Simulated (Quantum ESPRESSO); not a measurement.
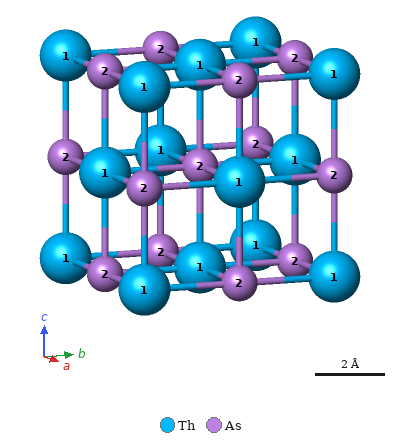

Fig. 1: The structure as given in the input (ball-and-stick view of the cell 4 times as large as that of the calculation, set on its symmetry axes, seen slightly off an axis; atoms are numbered from 1 in the order of the input). Near neighbours in the crystal (not all of them lie inside the picture): Th has 6 As at 2.99 Å; As has 6 Th at 2.99 Å.

ThAs: single-point calculation

System: ThAs (2 atoms in the cell).
Method: Kohn-Sham DFT of a periodic cell, PBE, unnamed-code NC SR PBE actinides with PseudoDojo, no spin polarisation (Quantum ESPRESSO 7.5).

The structure derives from an entry of the Crystallography Open Database.

## Input
```python
import numpy as np
from ase.calculators.espresso import Espresso, EspressoProfile
from ase import Atoms

atoms = Atoms(['Th', 'As'],
              cell=[[0.0, 2.986, 2.986], [2.986, 0.0, 2.986], [2.986, 2.986, 0.0]],
              scaled_positions=[[0.0, 0.0, 0.0], [0.5, 0.5, 0.5]],
              pbc=True)

input_data = {
    'control': {'calculation': 'scf', 'prefix': 'pwscf', 'outdir': './tmp', 'tprnfor': True, 'tstress': True, 'disk_io': 'nowf'},
    'system': {'ecutwfc': 84.0, 'nbnd': 27, 'occupations': 'smearing', 'smearing': 'fd', 'degauss': 0.00367493},
    'electrons': {'conv_thr': 4e-10, 'electron_maxstep': 120, 'mixing_beta': 0.5},
}
pseudopotentials = {'Th': 'Th.upf', 'As': 'As.upf'}
profile = EspressoProfile(command='pw.x', pseudo_dir='pseudo')
dft = Espresso(profile=profile, input_data=input_data, pseudopotentials=pseudopotentials, kpts=(8, 8, 8), koffset=(0, 0, 0))
atoms.calc = dft

print(f'energy {atoms.get_potential_energy():.8f} eV')
print('forces (eV/A)')
print(np.round(atoms.get_forces(), 6))
print('stress (eV/A^3, Voigt)')
print(np.round(atoms.get_stress(), 8))
print(f'Fermi level {dft.get_fermi_level():.4f} eV')
```

Run on 2 threads of Arm Neoverse V1, 24 GiB of memory available, shared host.

Launch command:
```bash
OMP_NUM_THREADS=2 python run.py
```

## Log
```
energy -7609.27658560 eV
forces (eV/A)
[[ 0. -0. -0.]
 [-0. -0.  0.]]
stress (eV/A^3, Voigt)
[-0.01360434 -0.01360434 -0.01360434  0.          0.          0.        ]
Fermi level 15.9913 eV
```

## Key numbers

| quantity | value |
| --- | --- |
| outcome | converged |
| space group (tolerance 0.01 Å) | Fm-3m (225) |
| electrons treated | 37 |
| free energy | −7609.2773 eV |
| Fermi energy | 15.991 eV |
| gap on the k-point mesh | none (metallic) |
| pressure | 2.18 GPa |
| largest force (length of the vector) | under 0.001 eV/Å |
| wall time | 2.4 min (CPU time 4.6 min) |
| peak memory | 0.14 GiB |

## Remarks

Spin–orbit coupling is left out, which matters for Th.
